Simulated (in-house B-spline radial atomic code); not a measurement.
**Run report: Li, RPA and GW calculation**

System: Li, configuration [He] 2s1.
Method: RPA, second-order and SOSEX correlation energies and G0W0 (contour deformation) on a non-relativistic mean field, all electrons, B-spline basis (in-house B-spline radial atomic code).

## Input
```
Z = 3
electrons = 3.0
configuration = [He] 2s1
hamiltonian = nr
method = oep
lmax = 9
spin_polarised = True
box_radius = 40.0
intervals = 63
ion_configuration = 1s2
```

Hardware: 1 thread of Arm Neoverse N1, 98 GiB of memory available, shared host.

The run was one of a batch that the task file lists, launched with:
```bash
python <driver script> task.json out
```

The program writes its results to a structured record and prints no log; tables and figures of this report are taken from that record.

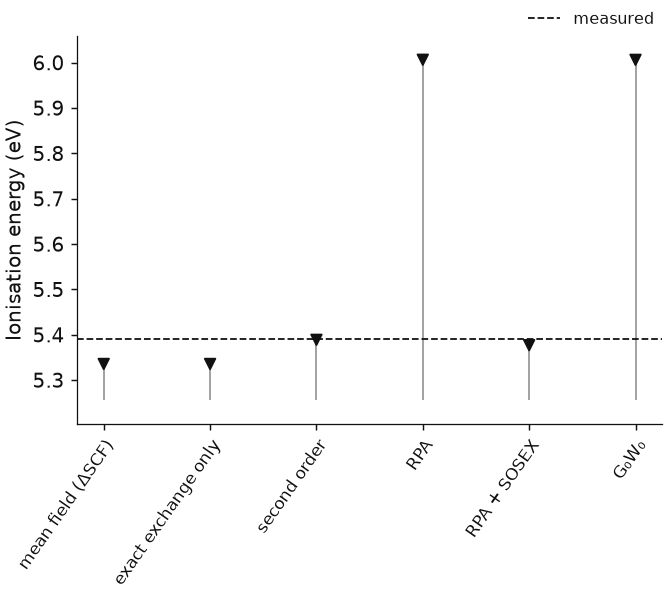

Figure 1. The ionisation energy of Li ([He] 2s → 1s²) across levels of theory. All-electron spherical atom, non-relativistic, exchange-only OEP start, no spin-orbit coupling, Breit or QED terms; computed with a B-spline radial code. Differences of total energies, each species on its own start, beside the G₀W₀ level. The values run from 5.336 eV (mean field (ΔSCF) and exact exchange only) to 6.007 eV (RPA). The measured value is 5.392 eV; nearest to it come second order (−0.003) and RPA + SOSEX (−0.015), furthest RPA (+0.615 eV).

```tsv
Method	Ionisation energy (eV)
mean field (ΔSCF)	5.336
exact exchange only	5.336
second order	5.389
RPA	6.007
RPA + SOSEX	5.377
G₀W₀	6.006
```

## Key numbers

- outcome: converged
- mean-field total energy: −7.43250 hartree
- total energy with exact exchange alone: −7.43250 hartree
- exact exchange energy: −1.78074 hartree
- RPA correlation, extrapolated in the angular momentum of the empty orbitals: −0.11135 hartree
- RPA correlation, as summed: −0.11120 hartree
- direct second-order term: −0.13100 hartree
- second-order exchange term: 0.08150 hartree
- SOSEX term: 0.06648 hartree
- wall time: 2.5 s

## Notes

To bear in mind: empty minority-spin level lies below the highest occupied level: each spin potential is zero at infinity, spin occupations fixed.
